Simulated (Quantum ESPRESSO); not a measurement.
Fields calculation of O (part 1 of 2)

- system: O (P1, 4 atoms in the cell)
- method: Kohn-Sham DFT of a periodic cell, vdW-DF3-opt1, PseudoDojo 0.5 SR PBE stringent, no spin polarisation (Quantum ESPRESSO 7.5)

The structure derives from a Materials Project entry.

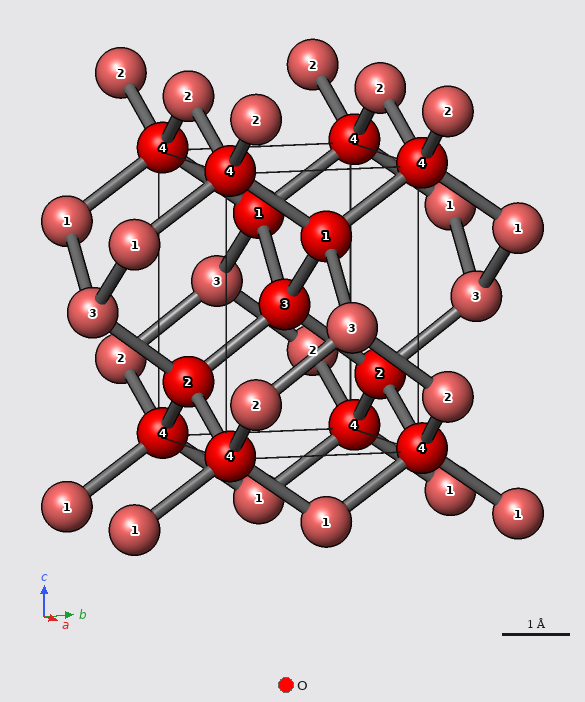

Figure 1. The structure as given in the input (ball-and-stick view of the cell of the calculation, seen slightly off an axis; neighbours outside the cell are drawn fainter; atoms are numbered from 1 in the order of the input). An atom can appear more than once, as a periodic image. Near neighbours in the periodic cell (some may lie outside the picture): O has 4 O at 1.76 to 2.01 Å.

## Input
```
&CONTROL
  calculation = 'scf'
  prefix = 'pwscf'
  outdir = './tmp'
  pseudo_dir = './pseudo'
  tprnfor = .true.
  tstress = .true.
  disk_io = 'low'
/
&SYSTEM
  ibrav = 0
  nat = 4
  ntyp = 1
  ecutwfc = 92
  nbnd = 19
  input_dft = 'vdw-df3-opt1'
  occupations = 'smearing'
  smearing = 'gaussian'
  degauss = 0.00367493
/
&ELECTRONS
  conv_thr = 8d-10
  electron_maxstep = 120
  mixing_beta = 0.5
/
ATOMIC_SPECIES
O     15.9990 O.upf
CELL_PARAMETERS angstrom
   0.0000000000   -2.1708564400   -2.1708564400
   0.0000000000    2.1708564400   -2.1708564400
   4.3417128800    0.0000000000    0.0000000000
ATOMIC_POSITIONS crystal
O      0.0026387400    0.5202578700    0.7673824300
O      0.4973612600    0.9797421300    0.2326175700
O      0.5263753000    0.4704179900    0.4914618500
O      0.9736247000    0.0295820100    0.0085381500
K_POINTS automatic
9 9 6 0 0 0
```

## File pp_density.in
```
&INPUTPP
  prefix = 'pwscf'
  outdir = './tmp'
  filplot = 'density.dat'
  plot_num = 0
/
&PLOT
  nfile = 1
  filepp(1) = 'density.dat'
  iflag = 3
  output_format = 6
  fileout = 'density.cube'
/
```

## File pp_potential.in
```
&INPUTPP
  prefix = 'pwscf'
  outdir = './tmp'
  filplot = 'potential.dat'
  plot_num = 11
/
&PLOT
  nfile = 1
  filepp(1) = 'potential.dat'
  iflag = 3
  output_format = 6
  fileout = 'potential.cube'
/
```

## File pp_elf.in
```
&INPUTPP
  prefix = 'pwscf'
  outdir = './tmp'
  filplot = 'elf.dat'
  plot_num = 8
/
&PLOT
  nfile = 1
  filepp(1) = 'elf.dat'
  iflag = 3
  output_format = 6
  fileout = 'elf.cube'
/
```

## File pp_potential_ks.in
```
&INPUTPP
  prefix = 'pwscf'
  outdir = './tmp'
  filplot = 'potential_ks.dat'
  plot_num = 1
/
&PLOT
  nfile = 1
  filepp(1) = 'potential_ks.dat'
  iflag = 3
  output_format = 6
  fileout = 'potential_ks.cube'
/
```

Command:
```bash
OMP_NUM_THREADS=1 pw.x -in pw.in > pw.out
OMP_NUM_THREADS=1 pp.x -in pp_density.in > pp_density.out
OMP_NUM_THREADS=1 pp.x -in pp_potential.in > pp_potential.out
OMP_NUM_THREADS=1 pp.x -in pp_elf.in > pp_elf.out
OMP_NUM_THREADS=1 pp.x -in pp_potential_ks.in > pp_potential_ks.out
```

## What the program printed
```
This program is part of the open-source Quantum ESPRESSO suite
     for quantum simulation of materials; please cite
         "P. Giannozzi et al., J. Phys.:Condens. Matter 21 395502 (2009);
         "P. Giannozzi et al., J. Phys.:Condens. Matter 29 465901 (2017);
         "P. Giannozzi et al., J. Chem. Phys. 152 154105 (2020);
          URL
     in publications or presentations arising from this work. More details at

     IMPORTANT: XC functional enforced from input :
     Exchange-correlation= VDW-DF3-OPT1
                           (   1   4  45   0   3   0   0)
     Any further DFT definition will be discarded
     Please, verify this is what you really want

     G-vector sticks info
     --------------------
     sticks:   dense  smooth     PW     G-vecs:    dense   smooth      PW
     Sum         981     981    293                32903    32903    5223

     Using Slab Decomposition

     bravais-lattice index     =            0
     lattice parameter (alat)  =       5.8016  a.u.
     unit-cell volume          =     276.1531 (a.u.)^3
     number of atoms/cell      =            4
     number of atomic types    =            1
     number of electrons       =        24.00
     number of Kohn-Sham states=           19
     kinetic-energy cutoff     =      92.0000  Ry
     charge density cutoff     =     368.0000  Ry
     scf convergence threshold =      8.0E-10
     mixing beta               =       0.5000
     number of iterations used =            8  plain     mixing
     Exchange-correlation= VDW-DF3-OPT1
                           (   1   4  45   0   3   0   0)

     celldm(1)=   5.801562  celldm(2)=   0.000000  celldm(3)=   0.000000
     celldm(4)=   0.000000  celldm(5)=   0.000000  celldm(6)=   0.000000

     crystal axes: (cart. coord. in units of alat)
               a(1) = (   0.000000  -0.707107  -0.707107 )
               a(2) = (   0.000000   0.707107  -0.707107 )
               a(3) = (   1.414214   0.000000   0.000000 )

     reciprocal axes: (cart. coord. in units 2 pi/alat)
               b(1) = (  0.000000 -0.707107 -0.707107 )
               b(2) = (  0.000000  0.707107 -0.707107 )
               b(3) = (  0.707107  0.000000  0.000000 )

     PseudoPot. # 1 for O  read from file:
     O.upf
     Pseudo is Norm-conserving + core correction, Zval =  6.0
     Generated using ONCVPSP code by D. R. Hamann
     Using radial grid of  936 points,  5 beta functions with:
                l(1) =   0
                l(2) =   0
                l(3) =   1
                l(4) =   1
                l(5) =   2

     atomic species   valence    mass     pseudopotential
     O                 6.00    15.99900     O ( 1.00)

     No symmetry found

   Cartesian axes

     site n.     atom                  positions (alat units)
         1        O      tau(   1) = (   1.0852426   0.3660120  -0.3697437  )
         2        O      tau(   2) = (   0.3289709   0.3410948  -1.0444698  )
         3        O      tau(   3) = (   0.6950320  -0.0395678  -0.7048393  )
         4        O      tau(   4) = (   0.0120748  -0.6675390  -0.7093743  )

     number of k points=   244  Gaussian smearing, width (Ry)=  0.0037

     Number of k-points >= 100: set verbosity='high' to print them.

     Dense  grid:    32903 G-vectors     FFT dimensions: (  36,  36,  54)

     Initial potential from superposition of free atoms

     starting charge      24.0000, renormalised to      24.0000

     %%%%%%%%%%%%%%%%%%%%%%%%%%%%%%%%%%%%%%%%%%%%%%%%%%%%%%%%%%%%%%%%%%%%%%%%
     %                                                                      %
     % You are using vdW-DF, which was implemented by the Thonhauser group. %
     % Please cite the following two papers that made this development      %
     % possible and the two reviews that describe the various versions:     %
     %                                                                      %
     %   T. Thonhauser et al., PRL 115, 136402 (2015).                      %
     %   T. Thonhauser et al., PRB 76, 125112 (2007).                       %
     %   K. Berland et al., Rep. Prog. Phys. 78, 066501 (2015).             %
     %   D.C. Langreth et al., J. Phys.: Condens. Matter 21, 084203 (2009). %
     %                                                                      %
     % If you are calculating stress with vdW-DF, please also cite:         %
     %                                                                      %
     %   R. Sabatini et al., J. Phys.: Condens. Matter 24, 424209 (2012).   %
     %                                                                      %
     %%%%%%%%%%%%%%%%%%%%%%%%%%%%%%%%%%%%%%%%%%%%%%%%%%%%%%%%%%%%%%%%%%%%%%%%

     %%%%%%%%%%%%%%%%%%%%%%%%%%%%%%%%%%%%%%%%%%%%%%%%%%%%%%%%%%%%%%%%%%%%%%%%
     %                                                                      %
     %  vdW-DF NEWS:                                                        %
     %                                                                      %
     %  * vdW-DF3 is now available. DOI: 10.1021/acs.jctc.0c00471           %
     %    use with input_dft = 'vdW-DF3-opt1' or 'vdW-DF3-opt2'             %
     %                                                                      %
     %  * Unscreened and range-separated hybrid vdW-DF-cx functionals       %
     %    DOI: 10.1063/1.4986522 and 10.1088/1361-648X/ac2ad2               %
     %    use with input_dft = 'vdW-DF-cx0'    and 'vdW-DF-ahcx'            %
     %  * Unscreened and range-separated hybrid vdW-DF2-b86r functionals    %
     %    DOI: 10.1063/1.4986522 and DOI: 10.1103/PhysRevX.12.041003        %
     %    use with input_dft = 'vdW-DF2-br0' and 'vdW-DF2-ahbr'             %
     %                                                                      %
     %%%%%%%%%%%%%%%%%%%%%%%%%%%%%%%%%%%%%%%%%%%%%%%%%%%%%%%%%%%%%%%%%%%%%%%%

     Starting wfcs are   16 randomized atomic wfcs +    3 random wfcs

     Self-consistent Calculation

     iteration #  1     ecut=    92.00 Ry     beta= 0.50
     Davidson diagonalization with overlap
     ethr =  1.00E-02,  avg # of iterations =  4.3

     Threshold (ethr) on eigenvalues was too large:
     Diagonalizing with lowered threshold

     Davidson diagonalization with overlap
     ethr =  3.32E-04,  avg # of iterations =  1.6

     total energy              =    -131.47102516 Ry
     estimated scf accuracy    <       0.07884112 Ry

     iteration #  2     ecut=    92.00 Ry     beta= 0.50
     Davidson diagonalization with overlap
     ethr =  3.29E-04,  avg # of iterations =  2.2

     total energy              =    -131.37940561 Ry
     estimated scf accuracy    <       1.95601574 Ry

     iteration #  3     ecut=    92.00 Ry     beta= 0.50
     Davidson diagonalization with overlap
     ethr =  3.29E-04,  avg # of iterations =  2.0

     total energy              =    -131.50898906 Ry
     estimated scf accuracy    <       0.00778427 Ry

     iteration #  4     ecut=    92.00 Ry     beta= 0.50
     Davidson diagonalization with overlap
     ethr =  3.24E-05,  avg # of iterations =  2.3

     total energy              =    -131.50956445 Ry
     estimated scf accuracy    <       0.01202820 Ry

     iteration #  5     ecut=    92.00 Ry     beta= 0.50
     Davidson diagonalization with overlap
     ethr =  3.24E-05,  avg # of iterations =  1.1

     total energy              =    -131.51010165 Ry
     estimated scf accuracy    <       0.01240948 Ry

     iteration #  6     ecut=    92.00 Ry     beta= 0.50
     Davidson diagonalization with overlap
     ethr =  3.24E-05,  avg # of iterations =  1.0

     total energy              =    -131.51101698 Ry
     estimated scf accuracy    <       0.00015539 Ry

     iteration #  7     ecut=    92.00 Ry     beta= 0.50
     Davidson diagonalization with overlap
     ethr =  6.47E-07,  avg # of iterations =  2.4

     total energy              =    -131.51102729 Ry
     estimated scf accuracy    <       0.00000397 Ry

     iteration #  8     ecut=    92.00 Ry     beta= 0.50
     Davidson diagonalization with overlap
     ethr =  1.65E-08,  avg # of iterations =  1.0

     total energy              =    -131.51102762 Ry
     estimated scf accuracy    <       0.00000017 Ry

     iteration #  9     ecut=    92.00 Ry     beta= 0.50
     Davidson diagonalization with overlap
     ethr =  7.21E-10,  avg # of iterations =  1.2

     total energy              =    -131.51102764 Ry
     estimated scf accuracy    <          8.5E-09 Ry

     iteration # 10     ecut=    92.00 Ry     beta= 0.50
     Davidson diagonalization with overlap
     ethr =  3.56E-11,  avg # of iterations =  1.9

     End of self-consistent calculation

     Number of k-points >= 100: set verbosity='high' to print the bands.

     the Fermi energy is     2.9689 ev

!    total energy              =    -131.51102764 Ry
     estimated scf accuracy    <          2.8E-10 Ry
     smearing contrib. (-TS)   =      -0.00031324 Ry
     internal energy E=F+TS    =    -131.51071440 Ry

     The total energy is F=E-TS. E is the sum of the following terms:
     one-electron contribution =     -35.47683802 Ry
     hartree contribution      =      30.47270141 Ry
     xc contribution           =     -32.09765502 Ry
     ewald contribution        =     -94.40892277 Ry

     convergence has been achieved in  10 iterations

     Forces acting on atoms (cartesian axes, Ry/au):

     atom    1 type  1   force =    -0.00779561    0.01893360    0.02448208
     atom    2 type  1   force =     0.00757466   -0.01287045   -0.03624861
     atom    3 type  1   force =     0.00396201   -0.04063057   -0.00835198
     atom    4 type  1   force =    -0.00374106    0.03456742    0.02011851

     Total force =     0.076848     Total SCF correction =     0.000017

     Computing stress (Cartesian axis) and pressure

          total   stress  (Ry/bohr**3)                   (kbar)     P=       -1.61
  -0.00002205  -0.00002809   0.00002399           -3.24       -4.13        3.53
  -0.00002809   0.00003900   0.00000327           -4.13        5.74        0.48
   0.00002399   0.00000327  -0.00004987            3.53        0.48       -7.34

=------------------------------------------------------------------------------=
   JOB DONE.
=------------------------------------------------------------------------------=
```

## File pp_potential.out
```
This program is part of the open-source Quantum ESPRESSO suite
     for quantum simulation of materials; please cite
         "P. Giannozzi et al., J. Phys.:Condens. Matter 21 395502 (2009);
         "P. Giannozzi et al., J. Phys.:Condens. Matter 29 465901 (2017);
         "P. Giannozzi et al., J. Chem. Phys. 152 154105 (2020);
          URL
     in publications or presentations arising from this work. More details at

     ./tmp/pwscf.save/

     IMPORTANT: XC functional enforced from input :
     Exchange-correlation= VDW-DF3-OPT1
                           (   1   4  45   0   3   0   0)
     Any further DFT definition will be discarded
     Please, verify this is what you really want

     G-vector sticks info
     --------------------
     sticks:   dense  smooth     PW     G-vecs:    dense   smooth      PW
     Sum         981     981    293                32903    32903    5223

     Using Slab Decomposition
```

The Quantum ESPRESSO run behind this (4 atoms in its input) took 8.7 min of wall time on one thread of Intel Xeon Platinum 8488C (Sapphire Rapids). The host was shared with other jobs, which can slow a run.
